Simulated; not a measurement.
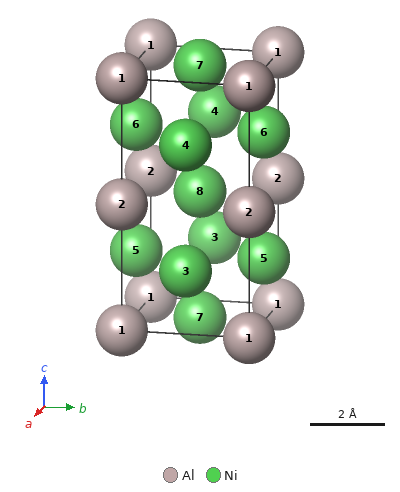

**Figure 1.** The input geometry (spheres-only view of the cell of the calculation, seen slightly off an axis; atoms are numbered from 1 in the order of the input). An atom can appear more than once, as a periodic image.

# Single-point calculation, with input and output: AlNi₃

AlNi₃ (Pm-3m, 8 atoms in the cell), computed with DFT PBE, scalar-relativistic, plane waves, PAW, spin-polarised.

The structure derives from a Materials Project entry. It belongs to a series of runs on one base structure; here: the relaxed cell repeated 2 times. Figures and captions count atoms from 1; the log counts them from 0 in places.

**Input**
```yaml
crystal:
  lattice:
    - [3.5666788918, 0.0, 0.0]
    - [0.0, 3.5666788918, 0.0]
    - [0.0, 0.0, 7.1333577835]
  atoms:
    - { symbol: Al, position: [0.0, 0.0, 0.0] }
    - { symbol: Al, position: [0.0, 0.0, 0.5] }
    - { symbol: Ni, position: [0.0, 0.5, 0.25], spin: 0.3 }
    - { symbol: Ni, position: [0.0, 0.5, 0.75], spin: 0.3 }
    - { symbol: Ni, position: [0.5, 0.0, 0.25], spin: 0.3 }
    - { symbol: Ni, position: [0.5, 0.0, 0.75], spin: 0.3 }
    - { symbol: Ni, position: [0.5, 0.5, 0.0], spin: 0.3 }
    - { symbol: Ni, position: [0.5, 0.5, 0.5], spin: 0.3 }
basis:
  ecutwfc: 420
kpoints:
  mp_grid: { grid: [10, 10, 6] }
hamiltonian:
  xc: pbe
scf:
  occupations: { method: gaussian, width: 0.15 }
output:
  forces: true
  stress: true
  eigenvalues: true
  populations: true
  write_density: true
  write_potential: true
  elf: true
  volumetric_format: npy
magnetization:
  spin_polarized: true
```

Machine: 2 threads of Intel Xeon @ 2.50GHz (Skylake/Cascade Lake), 189 GiB of memory available, shared host.

Launched with:
```bash
dft run input.yaml --threads 2 --pin off --max-ram 5120MiB --backend cpu --events-out ev --progress --plain --runs-dir out
```

**Output**
```
Engine: dft, x86_64-unknown-linux-gnu
Pseudopotentials: kind: paw
Pseudopotential: Al, paw, valence charge 3, recommended cutoff 420 eV (normal), Al.paw
Pseudopotential: Ni, paw, valence charge 18, recommended cutoff 420 eV (normal), Ni.paw
Functional definition: PBE
  parameter kappa = 0.804
  parameter beta = 0.06672455060314922
  exchange = pbe_x(kappa = kappa, mu = beta*pi^2/3)
  correlation = pbe_c(beta = beta)
Crystal: 8 atoms, lattice volume = 90.745 Å³
Basis set: ecut = 420 eV, 1779 PW (Γ), exchange–correlation on 48×48×96 points (8 copies of the dense FFT grid, shifted against one another)
Bands: 70, of which v1, the nominal top of the filled ones, is band 57 counted from 1 (56 counted from 0)
Symmetry: 32 space group operations
Space group: Pm-3m (ITA 221), of the structure as read, at distance tolerance 4.5e-5 Å
Magnetic group: BNS 221.92 (UNI 1594), of the structure as read, at distance tolerance 4.5e-5 Å
k-points: 84 of 600
Non-local potential: Al, projectors of the file, l = 0: 2, l = 1: 2, l = 2: 1
Non-local potential: Ni, projectors of the file, l = 0: 3, l = 1: 2, l = 2: 3, l = 3: 1
PAW form: soft (Blöchl's): semilocal exchange-correlation on the pseudo side does not see the compensation charge
PAW one-centre angular grid: Al, 110 points (default); XC on 64 Gauss nodes
PAW one-centre angular grid: Ni, 590 points (default); XC on 64 Gauss nodes
Initial density: superposition of atomic densities (chi_scale 0.1, normalization cell)
Starting moments: Σ|m| = 1.8 μB on 6 of 8 sites
Initial wavefunctions: pseudopotential atomic-orbital guess
Functional: x = pbe(κ = 0.804, μ = 0.2195149727645171), c = pbe(β = 0.06672455060314922)
iter 1 solved again at ethr=2.76e-3 eV; its pass at ethr=3.10e-3 eV (dr2=3.15e0 eV) is discarded
SCF iter   1: F=—  HF=-36110.903099 eV  |F-HF|=—  |Δ(HF+E_count)|=         —  Δρ=4.13e-2 (↑4.02e-2 ↓4.13e-2)  dr2=3.16e0  dr2_m=2.87e-2  M=1.330 μB ∫|m|=1.574 μB  β_m=0.30  ethr=2.76e-3  ⟨swp⟩=1.5  Hψ=53453  notcnv=0
Mixer restart at iter 1: flushing history
preconditioner: auto → Kerker (q_TF=auto, 2.834 Å⁻¹)  [metal: Δε(μ)=0.000 eV  Ē_g=6.927 eV  σ=0.150 eV  W_gap=0.00  n_scr=38 (ndim 8)  ℏωp=31.7 eV  f_vac=0.000  D(μ)=8.01/eV (n_scr^D=100)]
spin=Collinear: Kerker preconditioning applied to the charge; magnetization (m = ρ↑ − ρ↓) channel mixes plain (no charge-response kernel on spin).
SCF iter   2: F=—  HF=-36110.490909 eV  |F-HF|=—  |Δ(HF+E_count)|=   4.12e-1  Δρ=2.26e-2 (↑2.26e-2 ↓1.89e-2)  dr2=8.16e-1  dr2_m=5.40e-2  M=1.659 μB ∫|m|=1.918 μB  β_m=0.28  ethr=2.76e-3  ⟨swp⟩=2.0  Hψ=18389  notcnv=0
SCF iter   3: F=—  HF=-36112.405884 eV  |F-HF|=—  |Δ(HF+E_count)|=    1.91e0  Δρ=1.93e-2 (↑1.93e-2 ↓1.57e-2)  dr2=7.70e-1  dr2_m=3.42e-2  M=1.642 μB ∫|m|=1.923 μB  β_m=0.39  ethr=7.15e-4  ⟨swp⟩=2.0  Hψ=14650  notcnv=0  defer=926
SCF iter   4: F=—  HF=-36115.209037 eV  |F-HF|=—  |Δ(HF+E_count)|=    2.80e0  Δρ=1.67e-2 (↑1.67e-2 ↓1.55e-2)  dr2=8.77e-1  dr2_m=5.52e-3  M=1.534 μB ∫|m|=1.853 μB  β_m=0.45  ethr=6.75e-4  ⟨swp⟩=2.3  Hψ=17250  notcnv=0  defer=930
SCF iter   5: F=—  HF=-36116.383589 eV  |F-HF|=—  |Δ(HF+E_count)|=    1.17e0  Δρ=6.41e-3 (↑5.24e-3 ↓6.41e-3)  dr2=1.33e-1  dr2_m=7.85e-3  M=1.471 μB ∫|m|=1.800 μB  β_m=0.62  ethr=6.75e-4  ⟨swp⟩=2.0  Hψ=18740  notcnv=0  defer=986
SCF iter   6: F=—  HF=-36116.804504 eV  |F-HF|=—  |Δ(HF+E_count)|=   4.21e-1  Δρ=4.40e-3 (↑4.24e-3 ↓4.40e-3)  dr2=3.36e-2  dr2_m=8.36e-5  M=1.353 μB ∫|m|=1.714 μB  β_m=0.81  ethr=1.17e-4  ⟨swp⟩=2.0  Hψ=18648  notcnv=0  defer=986
SCF iter   7: F=—  HF=-36116.817886 eV  |F-HF|=—  |Δ(HF+E_count)|=   1.34e-2  Δρ=1.76e-3 (↑1.76e-3 ↓1.60e-3)  dr2=6.28e-3  dr2_m=3.11e-5  M=1.380 μB ∫|m|=1.745 μB  β_m=0.76  ethr=2.95e-5  ⟨swp⟩=2.0  Hψ=18483  notcnv=0  defer=981
SCF iter   8: F=—  HF=-36116.819052 eV  |F-HF|=—  |Δ(HF+E_count)|=   1.17e-3  Δρ=1.90e-3 (↑1.80e-3 ↓1.90e-3)  dr2=7.92e-3  dr2_m=1.78e-5  M=1.383 μB ∫|m|=1.749 μB  β_m=0.54  ethr=5.51e-6  ⟨swp⟩=2.0  Hψ=20392  notcnv=0  defer=981
SCF iter   9: F=—  HF=-36116.817869 eV  |F-HF|=—  |Δ(HF+E_count)|=   1.18e-3  Δρ=6.04e-4 (↑6.04e-4 ↓3.10e-4)  dr2=5.95e-4  dr2_m=2.31e-5  M=1.381 μB ∫|m|=1.748 μB  β_m=0.75  ethr=5.51e-6  ⟨swp⟩=2.0  Hψ=15563  notcnv=0  defer=981
SCF iter  10: F=—  HF=-36116.819376 eV  |F-HF|=—  |Δ(HF+E_count)|=   1.51e-3  Δρ=2.01e-4 (↑1.68e-4 ↓2.01e-4)  dr2=8.70e-5  dr2_m=3.23e-7  M=1.385 μB ∫|m|=1.752 μB  β_m=0.88  ethr=5.22e-7  ⟨swp⟩=2.0  Hψ=17034  notcnv=0  defer=981
SCF iter  11: F=—  HF=-36116.819441 eV  |F-HF|=—  |Δ(HF+E_count)|=   6.40e-5  Δρ=2.05e-5 (↑1.23e-5 ↓2.05e-5)  dr2=7.17e-7  dr2_m=2.36e-8  M=1.386 μB ∫|m|=1.753 μB  β_m=0.94  ethr=7.63e-8  ⟨swp⟩=2.0  Hψ=17036  notcnv=0  defer=981
SCF iter  12: F=—  HF=-36116.819440 eV  |F-HF|=—  |Δ(HF+E_count)|=   1.37e-8  Δρ=9.95e-6 (↑5.73e-6 ↓9.95e-6)  dr2=1.28e-7  dr2_m=4.63e-9  M=1.387 μB ∫|m|=1.753 μB  β_m=0.87  ethr=6.29e-10  ⟨swp⟩=2.2  Hψ=19430  notcnv=0  defer=981
SCF iter  13: F=—  HF=-36116.819441 eV  |F-HF|=—  |Δ(HF+E_count)|=   4.73e-8  Δρ=8.69e-6 (↑5.22e-6 ↓8.69e-6)  dr2=1.28e-7  dr2_m=2.68e-9  M=1.387 μB ∫|m|=1.753 μB  β_m=0.94  ethr=1.12e-10  ⟨swp⟩=1.9  Hψ=15031  notcnv=0  defer=981
SCF iter  14: F=—  HF=-36116.819441 eV  |F-HF|=—  |Δ(HF+E_count)|=   4.69e-9  Δρ=2.39e-6 (↑1.64e-6 ↓2.39e-6)  dr2=1.35e-8  dr2_m=1.55e-10  M=1.387 μB ∫|m|=1.753 μB  β_m=0.87  ethr=1.12e-10  ⟨swp⟩=2.1  Hψ=15161  notcnv=0  defer=981
SCF iter  15: F=-36116.819441 eV  HF=-36116.819441 eV  |F-HF|=1.55e-8  |Δ(HF+E_count)|=  6.77e-10  Δρ=3.08e-6 (↑2.03e-6 ↓3.08e-6)  dr2=1.72e-8  dr2_m=2.40e-10  M=1.386 μB ∫|m|=1.753 μB  ethr=1.19e-11  ⟨swp⟩=11.2  Hψ=75478  notcnv=0
SCF 1 converged in 15 iterations: F = -36116.819441 eV  dr2 = 1.72e-8
  greatest PAW one-centre occupation: 1.001 electrons in one spin orbital (limit 2), on the Ni atom at site 7 (counted from 0), in its partial waves of l = 1
```

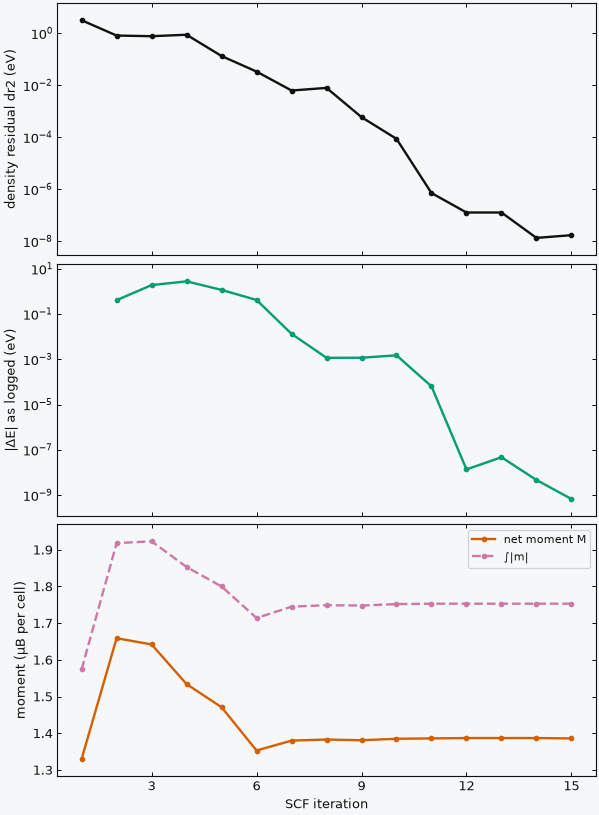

**Figure 2.** Convergence of the self-consistent field: density residual dr2, size of the energy change and magnetic moment against the SCF iteration. The residual falls almost steadily, with no more than small rises. The net moment goes from 1.3 to 1.4 μB per cell.

```
SCF converged after 15 iterations
Magnetization: 1.3865 μB (57.6932 up, 56.3068 down)
Absolute magnetization: 1.7539 μB (∫|ρ↑−ρ↓|, with the PAW one-centre terms)
Spin contamination: 0.0283 ħ² per cell (⟨S²⟩ above its minimum at these occupations)
Per-site moments (μB) at R_I (Å): [(-0.01640413406250599, 1.040334417659222), (-0.01640413406250599, 1.040334417659222), (0.2579254881428007, 1.040334417659222), (0.2579254881428007, 1.040334417659222), (0.257925488142801, 1.040334417659222), (0.257925488142801, 1.040334417659222), (0.2580173904936175, 1.040334417659222), (0.2580173904936175, 1.040334417659222)]
Free energy (F): -36116.819441 eV
Harris-Foulkes:  -36116.819441 eV  (|F-HF|=1.55e-8)
Internal energy: -36116.741686 eV  (E = F + TS)
E sigma→0 (E₀):  -36116.780563 eV
Entropy (-TS):   -0.077755 eV (-9.719 meV/atom)
Fermi energy:    15.735791 eV
--- Per-component energies (eV) ---
  E_band       = -1876.770906
  E_kinetic    = 1752.429165
  E_local      = -24069.416201  (includes V_loc(G=0)·N_el)
  E_nonlocal   = 3835.755910
  E_hartree    = 10246.889963
  E_xc         = -592.616542
  E_vxc        = -719.762178  (∫ρ·V_xc dr)
  E_paw        = -10718.619905  (= ΣΔE_a)
  E_vpaw       = -3169.547187  (= ΣTr[D̂ρ^β])
  E_aug_tail   = 0.002818  (compensation charges beyond the density's cutoff)
  E_ewald      = -16571.166892
  E_smearing   = -0.077755  (= −TS)
  E_closure    = 0.000000  (closes the sum)
  Σ components = -36116.819441   (vs F -36116.819441, Δ=0.00e0)
--- Forces (eV/Å), atoms counted from 1 ---
  atom   1  Al    -0.00000000    -0.00000000     0.00000000
  atom   2  Al    -0.00000000    -0.00000000     0.00000000
  atom   3  Ni     0.00000000     0.00000000     0.00000000
  atom   4  Ni     0.00000000    -0.00000000     0.00000000
  atom   5  Ni     0.00000000     0.00000000     0.00000000
  atom   6  Ni    -0.00000000     0.00000000     0.00000000
  atom   7  Ni     0.00000000     0.00000000     0.00000000
  atom   8  Ni    -0.00000000    -0.00000000    -0.00000000
  max |Σ_I F_I| component: 1.89e-28 eV/Å
--- Stress (GPa, compression-positive) ---
        0.020258       0.000000       0.000000
        0.000000       0.020258       0.000000
        0.000000       0.000000       0.010038
  P = ⅓ Tr σ = 0.0169 GPa (0.169 kbar)
--- Band table (eV; the first three rows and the last of 168) ---
  k-point 0 ↑: bands = ["-87.3840", "-87.3746", "-87.3650", "-87.3559", "-87.3559", "-87.3558", "-47.8285", "-47.8284", "-47.8284", "-47.8045", "-47.8045", "-47.7770", "-47.7657", "-47.7657", "-47.7578", "-47.7565", "-47.7563", "-47.7563", "-47.7525", "-47.7127", "-47.7127", "-47.6981", "-47.6981", "-47.6981", "5.7619", "8.2785", "9.0351", "11.4276", "12.0993", "12.0993", "12.2660", "12.4505", "12.4506", "12.4506", "12.7186", "12.7186", "12.8164", "13.1853", "13.6616", "13.6616", "13.9743", "14.0397", "14.3669", "14.3669", "14.3669", "14.5258", "14.5258", "14.5770", "14.7007", "15.1803", "15.1805", "15.2370", "15.4795", "15.6566", "15.6567", "15.6567", "15.6578", "16.5559", "16.5559", "16.5561", "21.1822", "21.1822", "21.2480", "21.2480", "22.1210", "22.2150", "22.2150", "22.9312", "23.3743", "24.3886"]
  k-point 1 ↑: bands = ["-87.3835", "-87.3757", "-87.3639", "-87.3562", "-87.3559", "-87.3559", "-47.8272", "-47.8272", "-47.8264", "-47.8067", "-47.8067", "-47.7852", "-47.7645", "-47.7645", "-47.7577", "-47.7566", "-47.7566", "-47.7566", "-47.7440", "-47.7117", "-47.7117", "-47.7003", "-47.6991", "-47.6991", "5.8465", "7.7496", "9.6323", "11.4535", "12.0477", "12.1527", "12.2055", "12.4644", "12.4644", "12.4702", "12.6941", "12.6941", "12.7845", "13.0747", "13.7083", "13.7083", "14.0081", "14.0774", "14.3186", "14.3186", "14.3455", "14.5675", "14.5675", "14.6491", "14.7879", "15.1314", "15.1814", "15.2355", "15.4488", "15.4498", "15.4498", "15.6567", "15.6577", "16.2039", "16.8729", "16.8729", "20.1480", "20.1480", "22.1299", "22.2104", "22.3694", "22.3694", "22.4794", "23.2374", "23.2431", "24.6398"]
  k-point 2 ↑: bands = ["-87.3823", "-87.3780", "-87.3616", "-87.3574", "-87.3559", "-87.3559", "-47.8236", "-47.8236", "-47.8204", "-47.8120", "-47.8120", "-47.7986", "-47.7619", "-47.7619", "-47.7577", "-47.7577", "-47.7575", "-47.7568", "-47.7301", "-47.7089", "-47.7089", "-47.7068", "-47.7016", "-47.7016", "6.0984", "7.0729", "10.4734", "11.4724", "11.9104", "12.0579", "12.3069", "12.5043", "12.5043", "12.5264", "12.6344", "12.6344", "12.7050", "12.8219", "13.8344", "13.8344", "14.0924", "14.1863", "14.1863", "14.2320", "14.2845", "14.6876", "14.6876", "14.8280", "14.9550", "14.9746", "15.1362", "15.1362", "15.1809", "15.2340", "15.3605", "15.5222", "15.6569", "15.6575", "17.5108", "17.5108", "19.1712", "19.1712", "22.1513", "22.1970", "22.6904", "23.0251", "23.6063", "23.6063", "24.4016", "25.1824"]
  k-point 83 ↓: bands = ["-87.0395", "-87.0395", "-87.0395", "-87.0395", "-87.0391", "-87.0391", "-47.5303", "-47.5303", "-47.5137", "-47.5137", "-47.5137", "-47.5137", "-47.4743", "-47.4743", "-47.4351", "-47.4351", "-47.4351", "-47.4351", "-47.4189", "-47.4189", "-47.3511", "-47.3511", "-47.3305", "-47.3305", "10.1366", "10.1366", "11.3325", "11.3325", "11.3325", "11.3325", "12.1642", "12.1642", "13.0991", "13.0991", "13.3923", "13.3923", "13.3923", "13.3923", "13.9449", "13.9449", "14.0165", "14.0165", "14.0165", "14.0165", "14.1927", "14.1927", "14.8283", "14.8283", "14.8283", "14.8283", "14.9155", "14.9155", "14.9858", "14.9858", "15.1665", "15.1665", "15.5898", "15.5898", "16.4548", "16.4548", "16.4548", "16.4548", "20.5249", "20.5249", "21.1272", "21.1272", "21.1272", "21.1272", "22.1888", "22.1888"]
--- Löwdin populations: 8 sites ---
  site symbol       q [e]    m [muB]
     0     Al      3.5587    -0.0441
     1     Al      3.5587    -0.0441
     2     Ni     17.6230     0.2551
     3     Ni     17.6230     0.2551
     4     Ni     17.6230     0.2551
     5     Ni     17.6230     0.2551
     6     Ni     17.6232     0.2551
     7     Ni     17.6232     0.2551
  spilling = 0.010036 (of n_electrons = 114.000000)
```

**File populations.tsv**
```
# site	symbol	l	j	q_up	q_dn
# orbitals = lowdin
# n_electrons = 114.000000
# spilling = 0.010036
0	Al	0_3S	-	0.584898	0.583952
0	Al	1_3P	-	1.172433	1.217433
1	Al	0_3S	-	0.584898	0.583952
1	Al	1_3P	-	1.172433	1.217433
2	Ni	0_3S	-	0.994044	0.994139
2	Ni	0_4S	-	0.364157	0.370280
2	Ni	1_3P	-	2.997380	2.997477
2	Ni	2_3D	-	4.583455	4.322073
3	Ni	0_3S	-	0.994044	0.994139
3	Ni	0_4S	-	0.364157	0.370280
3	Ni	1_3P	-	2.997380	2.997477
3	Ni	2_3D	-	4.583455	4.322073
4	Ni	0_3S	-	0.994044	0.994139
4	Ni	0_4S	-	0.364157	0.370280
4	Ni	1_3P	-	2.997380	2.997477
4	Ni	2_3D	-	4.583455	4.322073
5	Ni	0_3S	-	0.994044	0.994139
5	Ni	0_4S	-	0.364157	0.370280
5	Ni	1_3P	-	2.997380	2.997477
5	Ni	2_3D	-	4.583455	4.322073
6	Ni	0_3S	-	0.994044	0.994139
6	Ni	0_4S	-	0.364201	0.370344
6	Ni	1_3P	-	2.997380	2.997476
6	Ni	2_3D	-	4.583538	4.322080
7	Ni	0_3S	-	0.994044	0.994139
7	Ni	0_4S	-	0.364201	0.370344
7	Ni	1_3P	-	2.997380	2.997476
7	Ni	2_3D	-	4.583538	4.322080
```

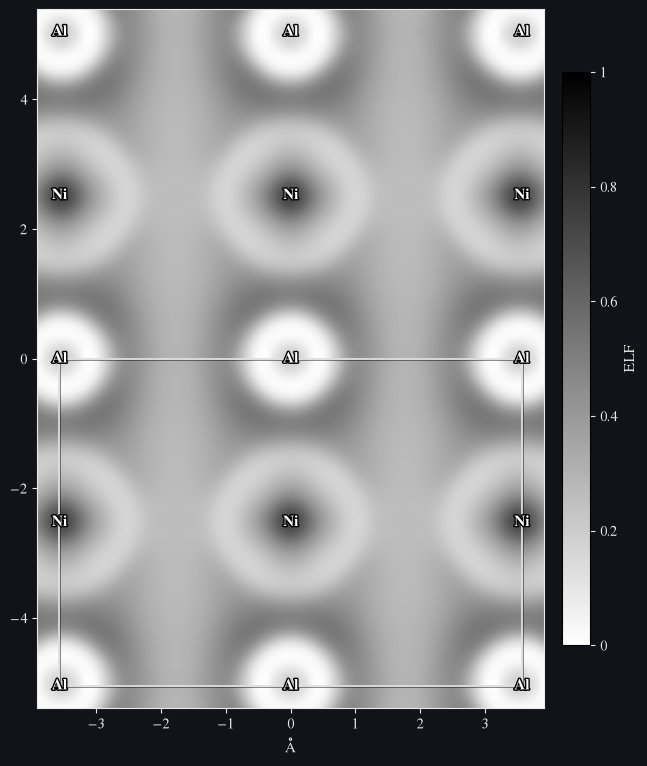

**Figure 3.** ELF on the (110) plane of the calculation cell. Al–Ni (2.52 Å): the ELF is about 0.40 at the midpoint, which marks nearly free electrons, as in a simple metal. The strong features right at Ni lie inside the PAW spheres (semicore, d or f shells) and say nothing about bonding. The fields are those of the smooth PAW valence density.

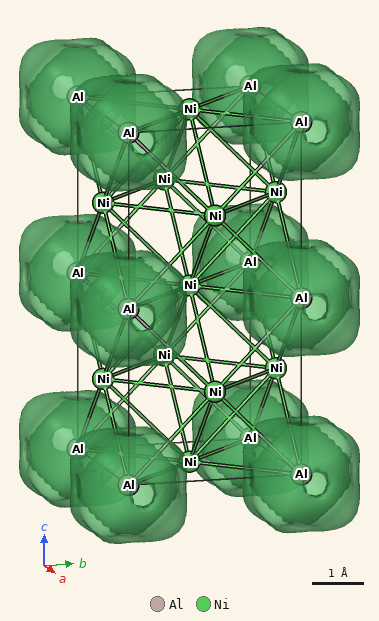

**Figure 4.** Isosurface of the ELF at 0.45 (green), seen slightly off an axis. Core shells and regions of very low density are left out. Sticks mark near contacts. The outline is the calculation cell. Ni–Ni (2.52 Å): the ELF is about 0.30 at the midpoint (no shared electron pair).

**Key numbers**

```tsv
quantity	value
outcome	converged
space group (tolerance 0.01 Å)	Pm-3m (221)
electrons treated	114
free energy	−36116.8194 eV
Fermi energy	15.736 eV
gap on the k-point mesh	none (metallic)
net moment of the cell	1.39 μB
integrated absolute moment	1.75 μB
pressure	0.02 GPa
largest force (length of the vector)	under 0.001 eV/Å
wall time	2.3 min (CPU time 4 min)
peak memory	0.95 GiB
```
